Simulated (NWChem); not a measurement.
**B3LYP/def2-TZVPD run of CO (carbon monoxide)**

What is the vertical ionisation energy of CO (carbon monoxide) at B3LYP/def2-TZVPD? 

Program for the calculation: NWChem 7.3.0.

3 further runs of the same task are left out: 3 set aside as unsound or not needed.

**Experimental background.**

From NIST CCCBDB, for the gas: vertical ionisation energy 14.01 eV.

The results are compared with them further down.

## Step 1: Starting point

The species is CO (2 atoms), meant as a singlet with charge 0. As SMILES, `[C-]#[O+]`. The shape is that of a PBE0-D4/def2-TZVP optimisation.

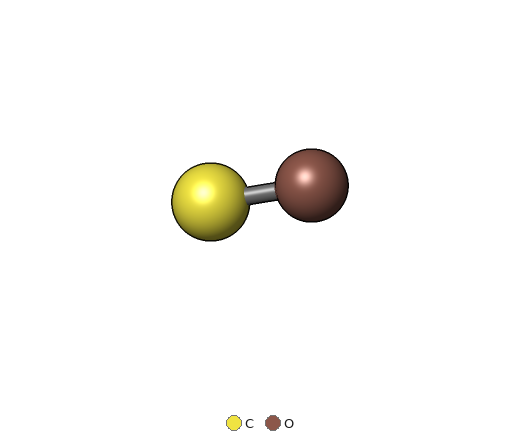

The structure, seen from a chosen angle (carbon yellow, oxygen brown).

## Step 2: The energy at B3LYP/def2-TZVPD

Contents of nw.nw:

```
start nw
memory total 2200 mb
charge 0

geometry noautosym nocenter noautoz
 C     0.479900   -0.155100    0.247200
 O    -0.479900    0.155100   -0.247200
end

basis spherical bse
 * library def2-TZVPD
end

dft
 xc b3lyp
 grid fine
 convergence energy 1e-08
 iterations 100
 mulliken
 print low
end

task dft
```

The run is started by

```bash
$ nwchem nw.nw > nw.out
```

What it wrote, shortened:

```text
[...]
 d= 0,ls=0.0,diis     1   -113.3116433586 -1.36D+02  1.03D-02  5.35D-01     0.6
[...]
 d= 0,ls=0.0,diis     7   -113.3628479033 -9.99D-09  1.14D-06  1.40D-09     3.1
         Total DFT energy =     -113.362847903270
      One electron energy =     -198.558152148147
           Coulomb energy =       76.487348660446
    Exchange-Corr. energy =      -13.903829346624
 Nuclear repulsion energy =       22.611784931054
[...]
      Total Density - Mulliken Population Analysis
     ---------------------------------------------
    Atom       Charge   Shell Charges
 -----------   ------   -------------------------------------------------------
    1 C    6     5.92   0.86  1.11  0.66  0.81  0.34  0.03  1.07  0.80  0.13  0.04  0.06 -0.00  0.01
    2 O    8     8.08   0.79  1.18  0.63  0.88  0.34  0.02  1.90  1.68  0.61  0.02  0.01  0.02  0.01  0.00
[...]
```

Wall time 3.9 s (1 thread of Intel Xeon Platinum 8488C (Sapphire Rapids), shared host); peak memory 0.1 GiB.

## Step 3: The doublet cation, same level

Contents of geom.xyz:

```xyz
2
CO
C      0.479900    -0.155100     0.247200
O     -0.479900     0.155100    -0.247200
```

Contents of geom.nw:

```
start geom
title "CO"
memory 2200 mb
charge 1
geometry noautosym nocenter noautoz
load format xyz geom.xyz
end
basis "ao basis" spherical bse
* library def2-TZVPD
end
dft
xc b3lyp
mult 2
grid fine
convergence energy 1e-08
iterations 100
mulliken
print low
end
task dft energy
```

The run is started by

```bash
$ nwchem geom.nw > geom.out
```

What it wrote:

```text
[...]
 d= 0,ls=0.0,diis     1   -112.4765137300 -1.35D+02  1.29D-02  1.03D+00     0.7
[...]
 d= 0,ls=0.0,diis    12   -112.8418692937 -1.36D-10  1.69D-08  9.80D-12     7.1
[...]
         Total DFT energy =     -112.841869293686
      One electron energy =     -192.828865962229
           Coulomb energy =       70.917098520190
    Exchange-Corr. energy =      -13.541886782701
 Nuclear repulsion energy =       22.611784931054
[...]
      Total Density - Mulliken Population Analysis
     ---------------------------------------------
    Atom       Charge   Shell Charges
 -----------   ------   -------------------------------------------------------
    1 C    6     5.22   0.86  1.11  0.63  0.56  0.07 -0.00  1.09  0.78  0.04  0.03  0.05 -0.01  0.01
    2 O    8     7.78   0.79  1.17  0.66  0.91  0.29  0.00  1.82  1.60  0.46  0.01  0.01  0.03  0.01  0.00
[...]
      <S2> =      0.7653 (Exact =     0.7500)
[...]
```

It took 7.8 s on 1 thread of Intel Xeon Platinum 8488C (Sapphire Rapids), shared host; peak memory 0.11 GiB.

## Step 4: Outcome

Level: B3LYP/def2-TZVPD.

| quantity | value |
| --- | --- |
| singlet CO: total energy | -113.36285 Eh |
| doublet cation: total energy | -112.84187 Eh |
| doublet cation: ⟨S²⟩ | 0.765 |
| vertical ionisation energy (to the doublet cation) | 14.177 eV |

What this shows: Removing an electron at fixed nuclei costs 14.18 eV (1368 kJ/mol). The measured vertical value is 14.01 eV (NIST CCCBDB): this level is 0.17 eV (1.2 %) too high.
